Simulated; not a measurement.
# SrAlCr: the cost of one run

Program: an electronic-structure code. Level of theory: DFT PBE, scalar-relativistic, plane waves, PAW. These are calculated values, not measurements.

1 further run of the same task is left out (set aside as unsound or not needed).

### 1 The structure to begin with

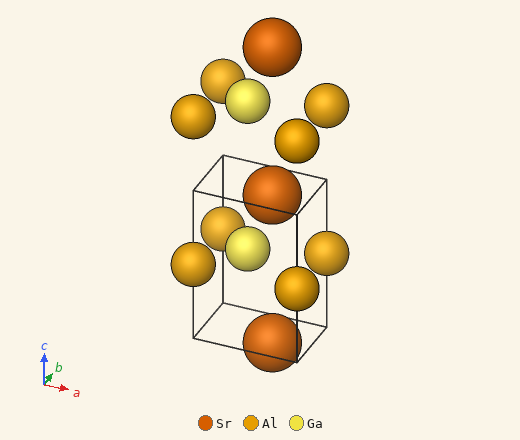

Start, viewed slightly off an axis; strontium orange, aluminium amber, gallium yellow. 1×1×2 cells are drawn. Atoms on the faces are drawn again on the opposite ones.

Coordinates:

```
Sr Al Ga
1.0
     4.41376    0.00000    0.00000
    -2.20688    3.82243    0.00000
     0.00000    0.00000    4.81784
Sr Al Ga
1 1 1
Cartesian
  2.2069 1.2741 0.0000
  0.0000 0.0000 2.4089
  0.0000 2.5483 2.4089
```

It goes back to an entry of the Materials Project, which need not be the stable form.

This cell was relaxed beforehand with the same method: volume 27.09 Å³/atom, gap on the mesh none (metal).

### 2 The substitution Ga → Cr

The start of SrAlCr: fractional positions of relaxed SrAlGa, cell scaled by 1.026, a guess from tabulated radii. Atoms that may carry a moment start with parallel spins.

### 3 Probe: one point at the start (SrAlCr)

Contents of input.yaml:

```yaml
crystal:
  lattice:
    - [4.5303882395, 0.0, 0.0]
    - [-2.2651941197, 3.9234313044, 0.0]
    - [0.0, 0.0, 4.9451467046]
  atoms:
    - { symbol: Sr, position: [0.6666666667, 0.3333333333, 0.0] }
    - { symbol: Al, position: [0.0, 0.0, 0.5] }
    - { symbol: Cr, position: [0.3333333333, 0.6666666667, 0.5], spin: 3.0 }
basis:
  ecutwfc: 420
kpoints:
  mp_grid: { grid: [6, 6, 4] }
hamiltonian:
  xc: pbe
scf:
  occupations: { method: gaussian, width: 0.1 }
  lower_state_search: "off"
output:
  forces: true
  stress: true
  eigenvalues: true
  populations: true
magnetization:
  spin_polarized: true
```

Q: Estimate wall time and peak memory on 1 thread of an x86-64 CPU, shared host.

About 7.8 s, with a peak of 0.43 GiB.
